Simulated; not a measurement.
# Single-point calculation, with input and output: Ti₃Sn

Ti₃Sn (Cmcm, 8 atoms in the cell), computed with DFT, PBE, plane waves, PAW, no spin polarisation.

The structure derives from a Materials Project entry. Figures and captions count atoms from 1; the log counts them from 0 in places.

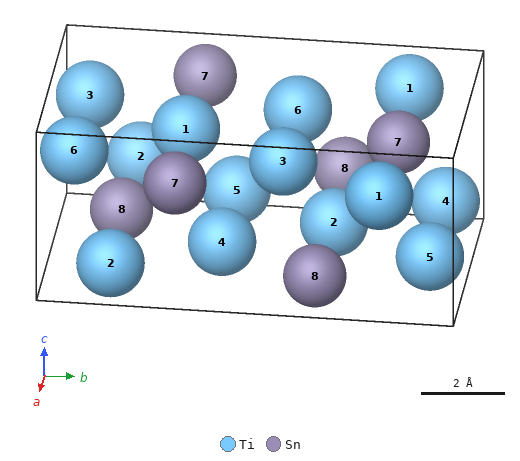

*The input geometry (spheres-only view of the cell 2 times as large as that of the calculation, set on its symmetry axes, seen at an oblique angle; atoms are numbered from 1 in the order of the input).*

Input
```yaml
crystal:
  lattice:
    - [2.7919535831, -5.0929400371, 0.0]
    - [2.7919535831, 5.0929400371, 0.0]
    - [0.0, 0.0, 4.6133751738]
  atoms:
    - { symbol: Ti, position: [0.1777733008, 0.8222266992, 0.75] }
    - { symbol: Ti, position: [0.8222266992, 0.1777733008, 0.25] }
    - { symbol: Ti, position: [0.1680345156, 0.3148793253, 0.75] }
    - { symbol: Ti, position: [0.3148793253, 0.1680345156, 0.25] }
    - { symbol: Ti, position: [0.8319654844, 0.6851206747, 0.25] }
    - { symbol: Ti, position: [0.6851206747, 0.8319654844, 0.75] }
    - { symbol: Sn, position: [0.6678636984, 0.3321363016, 0.75] }
    - { symbol: Sn, position: [0.3321363016, 0.6678636984, 0.25] }
basis:
  ecutwfc: 420
  ecutrho_ratio: 8
kpoints:
  mp_grid: { grid: [8, 8, 8] }
hamiltonian:
  xc: pbe
scf:
  occupations: { method: gaussian, width: 0.1 }
  lower_state_search: standard
output:
  forces: true
  eigenvalues: true
  stress: true
```

Launched with:
```bash
dft run input.yaml --threads 2 --pin off --max-ram 5120MiB --backend cpu --events-out ev --progress --plain --runs-dir out
```

Output
```
Engine: dft, aarch64-unknown-linux-gnu
Pseudopotentials: kind: paw
Pseudopotential: Ti, paw, valence charge 12, recommended cutoff 420 eV (normal), Ti.paw
Pseudopotential: Sn, paw, valence charge 14, recommended cutoff 420 eV (normal), Sn.paw
Functional definition: PBE
  parameter kappa = 0.804
  parameter beta = 0.06672455060314922
  exchange = pbe_x(kappa = kappa, mu = beta*pi^2/3)
  correlation = pbe_c(beta = beta)
Crystal: 8 atoms, lattice volume = 131.197 Å³
Basis set: ecut = 420 eV, 2563 PW (Γ), exchange–correlation on 120×120×90 points (8 copies of the dense FFT grid, shifted against one another)
Bands: 60, of which v1, the nominal top of the filled ones, is band 50 counted from 1 (49 counted from 0)
Symmetry: 8 space group operations
Space group: Cmcm (ITA 63), of the structure as read, at distance tolerance 5.1e-5 Å
k-points: 105 of 512
Non-local potential: Ti, projectors of the file, l = 0: 3, l = 1: 2, l = 2: 3, l = 3: 1
Non-local potential: Sn, projectors of the file, l = 0: 2, l = 1: 2, l = 2: 2, l = 3: 2
PAW form: soft (Blöchl's): semilocal exchange-correlation on the pseudo side does not see the compensation charge
PAW one-centre angular grid: Ti, 590 points (default); XC on 64 Gauss nodes
PAW one-centre angular grid: Sn, 590 points (default); XC on 64 Gauss nodes
Initial density: superposition of atomic densities (neutral atoms: chi_scale 0, normalization atom), corrected by the library's trained network
Initial wavefunctions: pseudopotential atomic-orbital guess
Functional: x = pbe(κ = 0.804, μ = 0.2195149727645171), c = pbe(β = 0.06672455060314922)
SCF iter   1: F=—  HF=-27048.351238 eV  |F-HF|=—  |Δ(HF+E_count)|=         —  Δρ=4.09e-3  dr2=1.52e-2  ethr=1.77e-3  ⟨swp⟩=6.7  Hψ=25569  notcnv=0
preconditioner: auto → Kerker (q_TF=auto, 2.608 Å⁻¹)  [metal: Δε(μ)=0.008 eV  Ē_g=10.922 eV  σ=0.100 eV  W_gap=0.05  n_scr=40 (ndim 8)  ℏωp=23.4 eV  f_vac=0.000  D(μ)=6.49/eV (n_scr^D=62)]
SCF iter   2: F=—  HF=-27048.349818 eV  |F-HF|=—  |Δ(HF+E_count)|=   1.42e-3  Δρ=2.28e-3  dr2=5.07e-3  ethr=1.52e-5  ⟨swp⟩=2.1  Hψ=8618  notcnv=0  defer=1
SCF iter   3: F=—  HF=-27048.349376 eV  |F-HF|=—  |Δ(HF+E_count)|=   4.41e-4  Δρ=4.95e-4  dr2=2.94e-4  ethr=5.07e-6  ⟨swp⟩=2.3  Hψ=8729  notcnv=0  defer=1
SCF iter   4: F=—  HF=-27048.349353 eV  |F-HF|=—  |Δ(HF+E_count)|=   2.30e-5  Δρ=1.75e-4  dr2=4.83e-5  ethr=2.94e-7  ⟨swp⟩=2.9  Hψ=11848  notcnv=0  defer=1
SCF iter   5: F=—  HF=-27048.349417 eV  |F-HF|=—  |Δ(HF+E_count)|=   6.36e-5  Δρ=3.86e-5  dr2=3.10e-6  ethr=4.83e-8  ⟨swp⟩=2.0  Hψ=7501  notcnv=0  defer=1
SCF iter   6: F=—  HF=-27048.349416 eV  |F-HF|=—  |Δ(HF+E_count)|=   5.61e-7  Δρ=1.18e-5  dr2=1.42e-7  ethr=3.10e-9  ⟨swp⟩=2.0  Hψ=7745  notcnv=0  defer=1
SCF iter   7: F=-27048.349416 eV  HF=-27048.349416 eV  |F-HF|=5.84e-9  |Δ(HF+E_count)|=   1.71e-8  Δρ=2.76e-6  dr2=1.02e-8  ethr=1.00e-10  ⟨swp⟩=10.1  Hψ=23607  notcnv=0
SCF 1 converged in 7 iterations: F = -27048.349416 eV  dr2 = 1.02e-8
  greatest PAW one-centre occupation: 0.999 electrons in one spin orbital (limit 2), on the Ti atom at site 5 (counted from 0), in its partial waves of l = 0
```

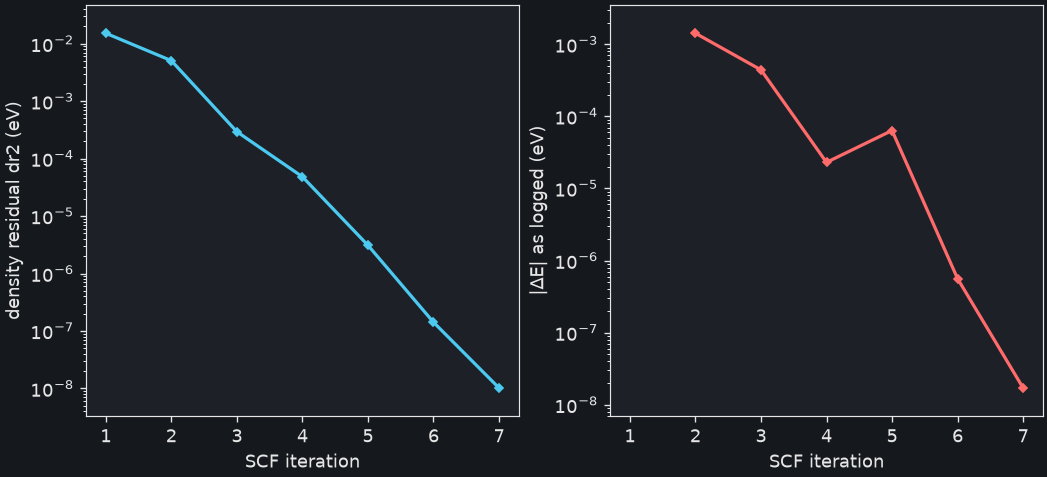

*Convergence of the self-consistent field: density residual dr2 and size of the energy change against the SCF iteration.*

The residual falls at every step.

```
SCF converged after 7 iterations
Free energy (F): -27048.349416 eV
Harris-Foulkes:  -27048.349416 eV  (|F-HF|=5.84e-9)
Internal energy: -27048.317089 eV  (E = F + TS)
E sigma→0 (E₀):  -27048.333253 eV
Entropy (-TS):   -0.032327 eV (-4.041 meV/atom)
Fermi energy:    15.576770 eV
--- Per-component energies (eV) ---
  E_band       = -807.546837
  E_kinetic    = 2034.879384
  E_local      = -5641.428942  (includes V_loc(G=0)·N_el)
  E_nonlocal   = -10.326144
  E_hartree    = 2749.146823
  E_xc         = -1358.363040
  E_vxc        = -936.136845  (∫ρ·V_xc dr)
  E_paw        = -14568.980594  (= ΣΔE_a)
  E_vpaw       = -1752.828385  (= ΣTr[D̂ρ^β])
  E_aug_tail   = -0.000041  (compensation charges beyond the density's cutoff)
  E_ewald      = -10253.244535
  E_smearing   = -0.032327  (= −TS)
  E_closure    = 0.000000  (closes the sum)
  Σ components = -27048.349416   (vs F -27048.349416, Δ=0.00e0)
--- Forces (eV/Å), atoms counted from 1 ---
  atom   1  Ti    -0.00000000     0.00022536     0.00000000
  atom   2  Ti     0.00000000    -0.00022536    -0.00000000
  atom   3  Ti    -0.00269593    -0.00224873     0.00000000
  atom   4  Ti    -0.00269593     0.00224873     0.00000000
  atom   5  Ti     0.00269593     0.00224873    -0.00000000
  atom   6  Ti     0.00269593    -0.00224873    -0.00000000
  atom   7  Sn     0.00000000     0.00323815    -0.00000000
  atom   8  Sn    -0.00000000    -0.00323815     0.00000000
  max |Σ_I F_I| component: 5.20e-18 eV/Å
--- Stress (GPa, compression-positive) ---
       13.229848      -0.000000      -0.000000
       -0.000000      13.291815      -0.000000
       -0.000000      -0.000000      13.259011
  P = ⅓ Tr σ = 13.2602 GPa (132.602 kbar)
--- Band table (eV; the first three rows and the last of 105) ---
  k-point 0: bands = ["-41.0142", "-40.9639", "-40.8822", "-40.8587", "-40.8504", "-40.7816", "-17.5692", "-17.5430", "-17.4608", "-17.3983", "-17.3906", "-17.3852", "-17.3637", "-17.3487", "-17.3483", "-17.2052", "-17.1538", "-17.0186", "-16.9794", "-16.9646", "-16.9551", "-16.9432", "-16.8720", "-16.8276", "-5.4521", "-5.4476", "-5.4369", "-5.4241", "-5.4232", "-5.4227", "-5.4223", "-5.4148", "-5.3977", "-5.3853", "5.6992", "7.9702", "12.1729", "12.2920", "12.4883", "12.8562", "12.8728", "13.2081", "13.5813", "14.1760", "14.1865", "14.2550", "14.4825", "14.4937", "14.8956", "15.1742", "15.7286", "15.9281", "16.0737", "16.4544", "16.6202", "17.1953", "17.5229", "17.7994", "17.8387", "17.8546"]
  k-point 1: bands = ["-41.0106", "-40.9639", "-40.8827", "-40.8558", "-40.8536", "-40.7845", "-17.5605", "-17.5409", "-17.4861", "-17.4446", "-17.3973", "-17.3905", "-17.3813", "-17.3079", "-17.2952", "-17.2043", "-17.1378", "-17.0231", "-16.9798", "-16.9718", "-16.9634", "-16.9431", "-16.8706", "-16.8295", "-5.4518", "-5.4487", "-5.4368", "-5.4306", "-5.4260", "-5.4187", "-5.4149", "-5.4148", "-5.3993", "-5.3866", "5.8032", "7.9187", "12.2109", "12.2827", "12.5286", "12.8366", "12.9807", "12.9850", "13.4091", "14.2373", "14.2861", "14.3621", "14.4624", "14.4910", "14.8843", "15.2469", "15.6864", "15.9769", "16.1669", "16.3641", "16.6080", "17.2328", "17.4473", "17.6421", "17.7250", "17.7717"]
  k-point 2: bands = ["-41.0008", "-40.9644", "-40.8837", "-40.8620", "-40.8474", "-40.7929", "-17.5408", "-17.5358", "-17.5160", "-17.4907", "-17.4389", "-17.4304", "-17.3591", "-17.2377", "-17.2323", "-17.1969", "-17.1094", "-17.0332", "-17.0191", "-16.9762", "-16.9664", "-16.9442", "-16.8663", "-16.8346", "-5.4512", "-5.4509", "-5.4367", "-5.4361", "-5.4260", "-5.4156", "-5.4147", "-5.4077", "-5.4032", "-5.3898", "6.0990", "7.7554", "12.0428", "12.1252", "12.5007", "12.6553", "13.2952", "13.3380", "13.4465", "14.0265", "14.1441", "14.3746", "14.4335", "14.7726", "14.9955", "15.3759", "15.5840", "15.9973", "16.1325", "16.3357", "16.5297", "17.2624", "17.2834", "17.4790", "17.5129", "17.6049"]
  k-point 104: bands = ["-40.9648", "-40.9648", "-40.8908", "-40.8908", "-40.8202", "-40.8202", "-17.5299", "-17.5299", "-17.4359", "-17.4359", "-17.3816", "-17.3816", "-17.2558", "-17.2558", "-17.2358", "-17.2358", "-17.1609", "-17.1609", "-17.0255", "-17.0255", "-16.9962", "-16.9962", "-16.8567", "-16.8567", "-5.4456", "-5.4456", "-5.4262", "-5.4262", "-5.4169", "-5.4169", "-5.4072", "-5.4072", "-5.3974", "-5.3974", "7.4996", "7.4996", "10.7167", "10.7167", "12.6760", "12.6760", "13.2225", "13.2225", "13.4224", "13.4224", "14.8717", "14.8717", "15.0686", "15.0686", "15.1771", "15.1771", "15.8105", "15.8105", "16.0611", "16.0611", "17.0570", "17.0570", "17.1850", "17.1850", "17.1911", "17.1911"]
```

Key numbers

```json
{"quantity": "outcome", "value": "converged"}
{"quantity": "space group (tolerance 0.01 Å)", "value": "Cmcm (63)"}
{"quantity": "electrons treated", "value": "100"}
{"quantity": "free energy", "value": "−27048.3494 eV"}
{"quantity": "Fermi energy", "value": "15.577 eV"}
{"quantity": "gap on the k-point mesh", "value": "none (metallic)"}
{"quantity": "pressure", "value": "13.26 GPa"}
{"quantity": "largest force (length of the vector)", "value": "0.004 eV/Å"}
{"quantity": "hardware", "value": "2 threads of Arm Neoverse V2, 24 GiB of memory available, shared host"}
{"quantity": "wall time", "value": "20 s (CPU time 40 s)"}
{"quantity": "peak memory", "value": "0.91 GiB"}
```

Settings chosen away from the usual ones: basis.ecutrho_ratio set to 8; scf.lower_state_search set to standard. The cell is under a pressure of 13.3 GPa at this level, so it is not at its equilibrium volume.
